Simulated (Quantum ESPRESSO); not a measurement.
# Phonons of Hf

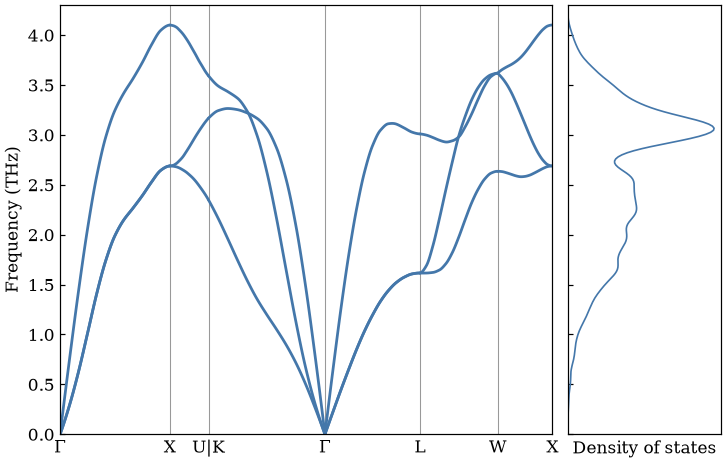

Hf (space group Fm3̄m, No. 225), a = 4.344 Å. The phonons were computed with LDA in Quantum ESPRESSO by linear response on a 4 × 4 × 4 mesh of wavevectors (a plane-wave cutoff of 871 eV and 16 × 16 × 16 k-points), at the computed lattice constants. The density of states is smoothed a little.

One atom in the primitive cell leaves just the three acoustic branches. The top of the dispersion is 4.10 THz, reached at X. Half of the modes lie below 2.67 THz, and the density of states is highest near 3.06 THz. Along Γ–X, for example, the two lowest branches coincide: they are the transverse acoustic pair, which reaches 2.69 THz at X.

This is not the usual form of Hf, which has the space group P6₃/mmc.

Wall times in the study that this comes from, which may hold more runs than are used here (LDA, Hf, 1 atom, k-mesh 16×16×16, cutoff 64 Ry), on shared hosts:

| program | run | q-mesh | hardware | wall time |
| --- | --- | --- | --- | --- |
| Quantum ESPRESSO's pw.x | SCF | – | 4 MPI ranks of Intel Xeon at 2.70GHz | 10 s |
| Quantum ESPRESSO's ph.x | phonons by linear response | 4×4×4 | 4 MPI ranks of Intel Xeon at 2.70GHz | 40 min |
| Quantum ESPRESSO's matdyn.x | phonon dispersion | 4×4×4 | 1 thread of Intel Xeon at 2.70GHz | 0.69 s |

Each time is that of one step. Some steps read the files of earlier runs, which need not all be listed here.

[This study's Quantum ESPRESSO runs used version 7.5.]
